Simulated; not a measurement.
# SiPHF (doublet): PBE, r2SCAN, PBE0, B3LYP, wB97M-V, B2PLYP, RPA-PBE over vertical spin and charge gaps, cc-pVDZ

How well do these functionals follow the top wave-function level for SiPHF (doublet) over vertical spin and charge gaps?

Computed with an electronic-structure code, Gaussian basis. Level: cc-pVDZ, all electrons in the functionals, frozen cores in the correlation of double hybrids and RPA.

The runs, in order: PBE, r2SCAN, PBE0, B3LYP, wB97M-V, B2PLYP, RPA-PBE, at charge 0, doublet; charge 0, quartet; charge 1, singlet; charge 1, triplet.

6 further runs of the same task are left out: 1 for a known fault of the program, 5 set aside as unsound or not needed.

### 1 The geometry

The geometry is a PBE0/def2-TZVP stationary point (not a proven minimum).

4 atoms, charge 0, spin multiplicity 2.

Atoms are counted from 1 here; the program's logs count them from 0.

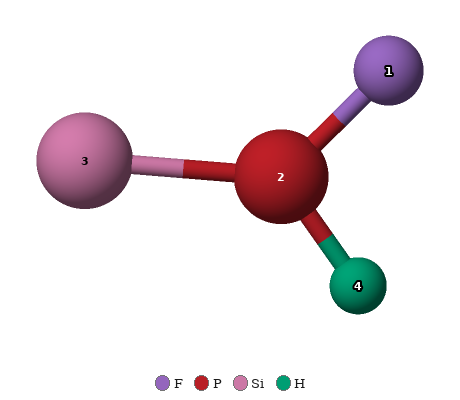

The structure; fluorine purple, phosphorus red, silicon pink, hydrogen teal; atoms are numbered from 1 in the order of the file.

No dispersion term is added; wB97M-V holds VV10 nonlocal correlation. B3LYP takes the VWN-RPA correlation.

The geometry shown and the zero of energy belong to the point charge 0, doublet. The yardstick, UCCSDT(Q), and other wave-function levels (R restricted, U unrestricted, valence and pair active spaces) come from earlier runs.

### 2 PBE, charge 0, doublet

Contents of in.yaml:

```yaml
crystal:
  periodic: [false, false, false]
  atoms:
    - {symbol: F, position_ang: [0.000000, -0.492171, 1.709375]}
    - {symbol: P, position_ang: [0.000000, 0.394562, 0.384582]}
    - {symbol: Si, position_ang: [0.000000, -0.162443, -1.614899]}
    - {symbol: H, position_ang: [0.000000, 1.678340, 0.960284]}
basis:
  gaussian: {orbitals: cc-pVDZ}
magnetization: {spin_polarized: true, initial_magnetization: 1}
hamiltonian: {xc: {name: PBE}}
output: {orbitals: {seedname: orbitals}}
```

Command:

```bash
> dft run in.yaml --threads 1 --pin off --events-out ev --progress --plain --max-ram 4096MiB --backend cpu
```

The program printed, shortened:

```text
Functional definition: PBE
  name "PBE"
  cite "Perdew, Burke & Ernzerhof, Phys. Rev. Lett. 77, 3865 (1996) doi:10.1103/PhysRevLett.77.3865"
  parent pbe
[...]
694 factors; their error is unknown
[...]
mean field -19886.75882253 eV, -730.8249069987 hartree, gradient 2.0e-5 eV, S^2 0.756678; 3 other end points of the search recorded, 0 dependent functions left out
reference -19886.75884981 eV, -730.8249080014 hartree; 20, 19 occupied and 35, 36 virtual orbitals, 694 factors
Total energy: -19886.75884981 eV, -730.8249080014 hartree
```

Run time: 2.2 s. Hardware: 1 thread of AMD EPYC 7R13, shared host.

From the report: ⟨S²⟩ of the determinant 0.757 (pure doublet: 0.75).

### 3 PBE, charge 0, quartet

Edit in.yaml of step 2 so:

```diff
@@ -9,3 +9,3 @@
   gaussian: {orbitals: cc-pVDZ}
-magnetization: {spin_polarized: true, initial_magnetization: 1}
+magnetization: {spin_polarized: true, initial_magnetization: 3}
 hamiltonian: {xc: {name: PBE}}
```

The command is unchanged.

The program printed, shortened:

```text
Functional definition: PBE
  name "PBE"
  cite "Perdew, Burke & Ernzerhof, Phys. Rev. Lett. 77, 3865 (1996) doi:10.1103/PhysRevLett.77.3865"
  parent pbe
[...]
694 factors; their error is unknown
[...]
mean field -19884.19637636 eV, -730.7307388388 hartree, gradient 3.8e-5 eV, S^2 3.762790; 11 other end points of the search recorded, 0 dependent functions left out
reference -19884.19640363 eV, -730.7307398409 hartree; 21, 18 occupied and 34, 37 virtual orbitals, 694 factors
Total energy: -19884.19640363 eV, -730.7307398409 hartree
```

Wall time 7 s (1 thread of AMD EPYC 7R13, shared host).

From the report: ⟨S²⟩ of the determinant 3.763 (pure quartet: 3.75).

From charge 0, doublet: +59.1 kcal/mol.

### 4 PBE, charge 1, singlet

Edit in.yaml of step 3 so:

```diff
@@ -9,3 +9,4 @@
   gaussian: {orbitals: cc-pVDZ}
-magnetization: {spin_polarized: true, initial_magnetization: 3}
+total_charge: 1
+magnetization: {spin_polarized: true, initial_magnetization: 0}
 hamiltonian: {xc: {name: PBE}}
```

Launched as before.

The program printed, shortened:

```text
Functional definition: PBE
  name "PBE"
  cite "Perdew, Burke & Ernzerhof, Phys. Rev. Lett. 77, 3865 (1996) doi:10.1103/PhysRevLett.77.3865"
  parent pbe
[...]
694 factors; their error is unknown
[...]
mean field -19878.40868386 eV, -730.5180450625 hartree, gradient 2.7e-6 eV, S^2 0.000000; 7 other end points of the search recorded, 0 dependent functions left out
reference -19878.40870938 eV, -730.5180460002 hartree; 19, 19 occupied and 36, 36 virtual orbitals, 694 factors
Total energy: -19878.40870938 eV, -730.5180460002 hartree
```

Run time: 6 s. Hardware: 1 thread of AMD EPYC 7R13, shared host.

From the report: ⟨S²⟩ of the determinant 0.000 (pure singlet: 0.00).

From charge 0, doublet: +192.6 kcal/mol.

### 5 PBE, charge 1, triplet

Edit in.yaml of step 4 so:

```diff
@@ -10,3 +10,3 @@
 total_charge: 1
-magnetization: {spin_polarized: true, initial_magnetization: 0}
+magnetization: {spin_polarized: true, initial_magnetization: 2}
 hamiltonian: {xc: {name: PBE}}
```

The command is unchanged.

The program printed, shortened:

```text
Functional definition: PBE
  name "PBE"
  cite "Perdew, Burke & Ernzerhof, Phys. Rev. Lett. 77, 3865 (1996) doi:10.1103/PhysRevLett.77.3865"
  parent pbe
[...]
694 factors; their error is unknown
[...]
mean field -19877.82050921 eV, -730.4964300428 hartree, gradient 2.1e-5 eV, S^2 2.008584; 5 other end points of the search recorded, 0 dependent functions left out
reference -19877.82053797 eV, -730.4964310996 hartree; 20, 18 occupied and 35, 37 virtual orbitals, 694 factors
Total energy: -19877.82053797 eV, -730.4964310996 hartree
```

Run time: 2.8 s. Hardware: 1 thread of AMD EPYC 7R13, shared host.

From the report: ⟨S²⟩ of the determinant 2.009 (pure triplet: 2.00).

From charge 0, doublet: +206.1 kcal/mol.

### 6 r2SCAN, charge 0, doublet

Edit in.yaml of step 5 so:

```diff
@@ -9,5 +9,3 @@
   gaussian: {orbitals: cc-pVDZ}
-total_charge: 1
-magnetization: {spin_polarized: true, initial_magnetization: 2}
-hamiltonian: {xc: {name: PBE}}
-output: {orbitals: {seedname: orbitals}}
+magnetization: {spin_polarized: true, initial_magnetization: 1}
+hamiltonian: {xc: {name: r2SCAN}}
```

Launched as before.

The program printed, shortened:

```text
Functional definition: r2SCAN
  name "r2SCAN"
  cite "Furness, Kaplan, Ning, Perdew & Sun, J. Phys. Chem. Lett. 11, 8208 (2020) doi:10.1021/acs.jpclett.0c02405"
  cite "Furness, Kaplan, Ning, Perdew & Sun, J. Phys. Chem. Lett. 11, 9248 (2020) doi:10.1021/acs.jpclett.0c03077"
  parent r2scan
[...]
694 factors; their error is unknown
[...]
mean field -19895.01062991 eV, -731.1281553266 hartree, gradient 6.8e-5 eV, S^2 0.759732; 2 other end points of the search recorded, 0 dependent functions left out
reference -19895.01063843 eV, -731.1281556398 hartree; 20, 19 occupied and 35, 36 virtual orbitals, 694 factors
Total energy: -19895.01063843 eV, -731.1281556398 hartree
```

Run time: 3.8 s. Hardware: 1 thread of AMD EPYC 7R13, shared host.

From the report: ⟨S²⟩ of the determinant 0.760 (pure doublet: 0.75).

### 7 r2SCAN, charge 0, quartet

Edit in.yaml of step 6 so:

```diff
@@ -9,3 +9,3 @@
   gaussian: {orbitals: cc-pVDZ}
-magnetization: {spin_polarized: true, initial_magnetization: 1}
+magnetization: {spin_polarized: true, initial_magnetization: 3}
 hamiltonian: {xc: {name: r2SCAN}}
```

Launched as before.

The program printed, shortened:

```text
Functional definition: r2SCAN
  name "r2SCAN"
  cite "Furness, Kaplan, Ning, Perdew & Sun, J. Phys. Chem. Lett. 11, 8208 (2020) doi:10.1021/acs.jpclett.0c02405"
  cite "Furness, Kaplan, Ning, Perdew & Sun, J. Phys. Chem. Lett. 11, 9248 (2020) doi:10.1021/acs.jpclett.0c03077"
  parent r2scan
[...]
694 factors; their error is unknown
[...]
mean field -19892.52396802 eV, -731.0367721876 hartree, gradient 4.4e-5 eV, S^2 3.781090; 7 other end points of the search recorded, 0 dependent functions left out
reference -19892.52397689 eV, -731.0367725138 hartree; 21, 18 occupied and 34, 37 virtual orbitals, 694 factors
Total energy: -19892.52397689 eV, -731.0367725138 hartree
```

Run time: 9.5 s. Hardware: 1 thread of AMD EPYC 7R13, shared host.

From the report: ⟨S²⟩ of the determinant 3.781 (pure quartet: 3.75).

From charge 0, doublet: +57.3 kcal/mol.

### 8 r2SCAN, charge 1, singlet

Edit in.yaml of step 7 so:

```diff
@@ -9,3 +9,5 @@
   gaussian: {orbitals: cc-pVDZ}
-magnetization: {spin_polarized: true, initial_magnetization: 3}
+total_charge: 1
+magnetization: {spin_polarized: true, initial_magnetization: 0}
 hamiltonian: {xc: {name: r2SCAN}}
+output: {forces: true}
```

The command is unchanged.

The program printed:

```text
Functional definition: r2SCAN
  name "r2SCAN"
  cite "Furness, Kaplan, Ning, Perdew & Sun, J. Phys. Chem. Lett. 11, 8208 (2020) doi:10.1021/acs.jpclett.0c02405"
  cite "Furness, Kaplan, Ning, Perdew & Sun, J. Phys. Chem. Lett. 11, 9248 (2020) doi:10.1021/acs.jpclett.0c03077"
  parent r2scan
  parameter k0 = 0.174
  parameter k1 = 0.065
  parameter a1 = 4.9479
  exchange = r2scan_x(k0 = k0, k1 = k1, a1 = a1)
  correlation = r2scan_c
694 factors; their error is unknown
mean field evaluation 1: about -19873.8959 eV, gradient 5.4e1 eV
mean field evaluation 2: about -19587.7270 eV, gradient 1.9e2 eV
mean field evaluation 4: about -19884.2756 eV, gradient 1.8e1 eV
mean field evaluation 8: about -19886.4582 eV, gradient 5.2e-2 eV
mean field evaluation 16: about -19886.4328 eV, gradient 1.4e-5 eV
mean field evaluation 32: about -19885.3471 eV, gradient 9.2e0 eV
mean field evaluation 64: about -19882.8033 eV, gradient 8.8e-1 eV
mean field -19886.44102569 eV, -730.8132281804 hartree, gradient 9.5e-6 eV, S^2 0.174604; 12 other end points of the search recorded, 0 dependent functions left out
the calculation of the forces begins
reference -19886.44103411 eV, -730.8132284896 hartree; 19, 19 occupied and 36, 36 virtual orbitals, 694 factors
Total energy: -19886.44103411 eV, -730.8132284896 hartree
Atom 0 at     0.000000    -0.492171     1.709375 Å, force     0.000000    -0.599065     0.071208 eV/Å
Atom 1 at     0.000000     0.394562     0.384582 Å, force    -0.000002     0.663147     2.381823 eV/Å
Atom 2 at     0.000000    -0.162443    -1.614899 Å, force     0.000000    -0.613280    -2.151839 eV/Å
Atom 3 at     0.000000     1.678340     0.960284 Å, force     0.000001     0.549198    -0.301192 eV/Å
Dipole moment:    -0.000000     0.282950    -0.671222 e Å
```

Wall time 15 s (1 thread of AMD EPYC 7R13, shared host).

From the report: ⟨S²⟩ of the determinant 0.175 (pure singlet: 0.00).

From charge 0, doublet: +197.6 kcal/mol.

### 9 r2SCAN, charge 1, triplet

Edit in.yaml of step 8 so:

```diff
@@ -10,3 +10,3 @@
 total_charge: 1
-magnetization: {spin_polarized: true, initial_magnetization: 0}
+magnetization: {spin_polarized: true, initial_magnetization: 2}
 hamiltonian: {xc: {name: r2SCAN}}
```

Launched as before.

The program printed:

```text
Functional definition: r2SCAN
  name "r2SCAN"
  cite "Furness, Kaplan, Ning, Perdew & Sun, J. Phys. Chem. Lett. 11, 8208 (2020) doi:10.1021/acs.jpclett.0c02405"
  cite "Furness, Kaplan, Ning, Perdew & Sun, J. Phys. Chem. Lett. 11, 9248 (2020) doi:10.1021/acs.jpclett.0c03077"
  parent r2scan
  parameter k0 = 0.174
  parameter k1 = 0.065
  parameter a1 = 4.9479
  exchange = r2scan_x(k0 = k0, k1 = k1, a1 = a1)
  correlation = r2scan_c
694 factors; their error is unknown
mean field evaluation 1: about -19868.8901 eV, gradient 5.6e1 eV
mean field evaluation 2: about -19529.4993 eV, gradient 2.0e2 eV
mean field evaluation 4: about -19876.2499 eV, gradient 3.2e1 eV
mean field evaluation 8: about -19885.9743 eV, gradient 2.9e-1 eV
mean field evaluation 16: about -19885.9512 eV, gradient 4.3e-4 eV
mean field evaluation 32: about -19884.8306 eV, gradient 1.1e0 eV
mean field -19885.95124765 eV, -730.7952291691 hartree, gradient 4.4e-5 eV, S^2 2.018506; 4 other end points of the search recorded, 0 dependent functions left out
the calculation of the forces begins
reference -19885.95125684 eV, -730.7952295071 hartree; 20, 18 occupied and 35, 37 virtual orbitals, 694 factors
Total energy: -19885.95125684 eV, -730.7952295071 hartree
Atom 0 at     0.000000    -0.492171     1.709375 Å, force     0.000000    -0.323424     0.333136 eV/Å
Atom 1 at     0.000000     0.394562     0.384582 Å, force    -0.000000     0.705633     2.288902 eV/Å
Atom 2 at     0.000000    -0.162443    -1.614899 Å, force     0.000000    -0.834320    -2.803987 eV/Å
Atom 3 at     0.000000     1.678340     0.960284 Å, force     0.000000     0.452112     0.181949 eV/Å
Dipole moment:     0.000000     0.363816    -0.459254 e Å
```

It took 7.5 s on 1 thread of AMD EPYC 7R13, shared host.

From the report: ⟨S²⟩ of the determinant 2.019 (pure triplet: 2.00).

From charge 0, doublet: +208.9 kcal/mol.

### 10 PBE0, charge 0, doublet

Edit in.yaml of step 9 so:

```diff
@@ -9,5 +9,4 @@
   gaussian: {orbitals: cc-pVDZ}
-total_charge: 1
-magnetization: {spin_polarized: true, initial_magnetization: 2}
-hamiltonian: {xc: {name: r2SCAN}}
-output: {forces: true}
+magnetization: {spin_polarized: true, initial_magnetization: 1}
+hamiltonian: {xc: {name: PBE0}}
+output: {orbitals: {seedname: orbitals}}
```

The command is unchanged.

The program printed, shortened:

```text
Functional definition: PBE0
  name "PBE0"
  cite "Adamo & Barone, J. Chem. Phys. 110, 6158 (1999) doi:10.1063/1.478522"
  cite "Perdew, Burke & Ernzerhof, Phys. Rev. Lett. 77, 3865 (1996) doi:10.1103/PhysRevLett.77.3865"
  parent pbe
[...]
549 factors; integrals over basis functions are off by at most 1.3e-3 eV
[...]
mean field -19888.15039309 eV, -730.8760462735 hartree, gradient 2.7e-5 eV, S^2 0.760360; 0 other end points of the search recorded, 0 dependent functions left out
reference -19888.15041349 eV, -730.8760470234 hartree; 20, 19 occupied and 35, 36 virtual orbitals, 549 factors
Total energy: -19888.15041349 eV, -730.8760470234 hartree
```

It took 1.9 s on 1 thread of AMD EPYC 7R13, shared host.

From the report: ⟨S²⟩ of the determinant 0.760 (pure doublet: 0.75).

The fields below are evaluated on a grid from the run's orbitals.

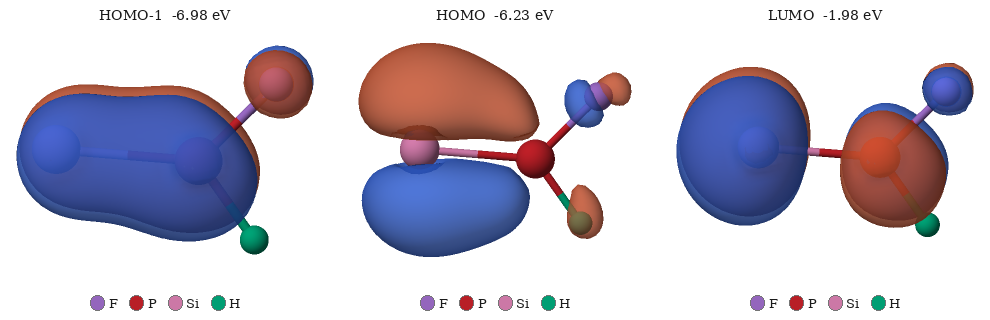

PBE0/cc-pVDZ orbitals (alpha spin) near the gap, drawn at the value that encloses 70 % of each; the two colours are the two signs.

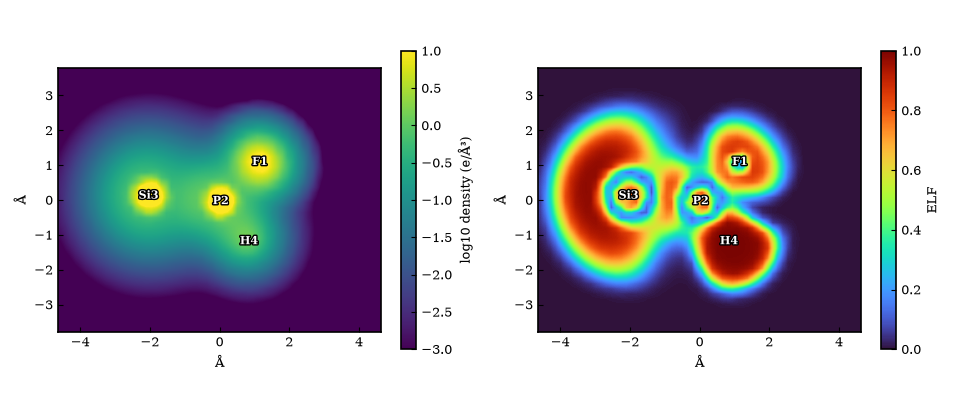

Density (left) and ELF (right) in a plane through or near 4 of the atoms.

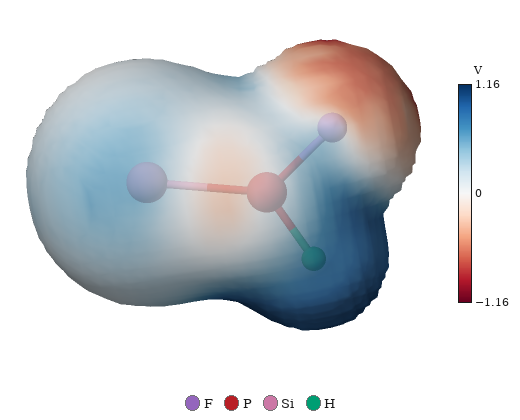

The potential that a unit positive charge feels on the 0.002 e/bohr³ surface, from -0.65 V near F1 to 1.16 V near H4.

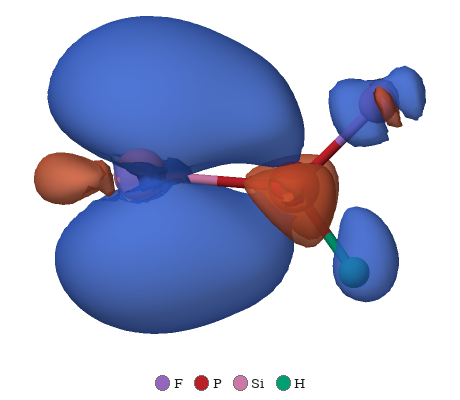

Spin density at ±0.01 e/Å³ (alpha excess blue, beta excess red).

### 11 PBE0, charge 0, quartet

Edit in.yaml of step 10 so:

```diff
@@ -9,3 +9,3 @@
   gaussian: {orbitals: cc-pVDZ}
-magnetization: {spin_polarized: true, initial_magnetization: 1}
+magnetization: {spin_polarized: true, initial_magnetization: 3}
 hamiltonian: {xc: {name: PBE0}}
```

Same command.

The program printed, shortened:

```text
Functional definition: PBE0
  name "PBE0"
  cite "Adamo & Barone, J. Chem. Phys. 110, 6158 (1999) doi:10.1063/1.478522"
  cite "Perdew, Burke & Ernzerhof, Phys. Rev. Lett. 77, 3865 (1996) doi:10.1103/PhysRevLett.77.3865"
  parent pbe
[...]
549 factors; integrals over basis functions are off by at most 1.3e-3 eV
[...]
mean field -19885.68600151 eV, -730.7854815536 hartree, gradient 3.1e-5 eV, S^2 3.770719; 1 other end points of the search recorded, 0 dependent functions left out
reference -19885.68602191 eV, -730.7854823030 hartree; 21, 18 occupied and 34, 37 virtual orbitals, 549 factors
Total energy: -19885.68602191 eV, -730.7854823030 hartree
```

Run time: 2.1 s. Hardware: 1 thread of AMD EPYC 7R13, shared host.

From the report: ⟨S²⟩ of the determinant 3.771 (pure quartet: 3.75).

From charge 0, doublet: +56.8 kcal/mol.

### 12 PBE0, charge 1, singlet

Edit in.yaml of step 11 so:

```diff
@@ -9,4 +9,5 @@
   gaussian: {orbitals: cc-pVDZ}
-magnetization: {spin_polarized: true, initial_magnetization: 3}
+total_charge: 1
+magnetization: {spin_polarized: true, initial_magnetization: 0}
 hamiltonian: {xc: {name: PBE0}}
-output: {orbitals: {seedname: orbitals}}
+output: {forces: true, orbitals: {seedname: orbitals}}
```

Launched as before.

The program printed, shortened:

```text
Functional definition: PBE0
  name "PBE0"
  cite "Adamo & Barone, J. Chem. Phys. 110, 6158 (1999) doi:10.1063/1.478522"
  cite "Perdew, Burke & Ernzerhof, Phys. Rev. Lett. 77, 3865 (1996) doi:10.1103/PhysRevLett.77.3865"
  parent pbe
[...]
549 factors; integrals over basis functions are off by at most 1.3e-3 eV
[...]
Total energy: -19879.69861062 eV, -730.5654489965 hartree
Atom 0 at     0.000000    -0.492171     1.709375 Å, force     0.000000    -0.527154    -0.151599 eV/Å
Atom 1 at     0.000000     0.394562     0.384582 Å, force    -0.000000     0.587585     2.441112 eV/Å
Atom 2 at     0.000000    -0.162443    -1.614899 Å, force     0.000000    -0.576987    -1.932594 eV/Å
Atom 3 at     0.000000     1.678340     0.960284 Å, force     0.000000     0.516556    -0.356919 eV/Å
Dipole moment:     0.000000     0.280174    -0.741203 e Å
```

Run time: 3 s. Hardware: 1 thread of AMD EPYC 7R13, shared host.

From the report: ⟨S²⟩ of the determinant 0.000 (pure singlet: 0.00).

From charge 0, doublet: +194.9 kcal/mol.

(Part 1 of 3 ends here.)
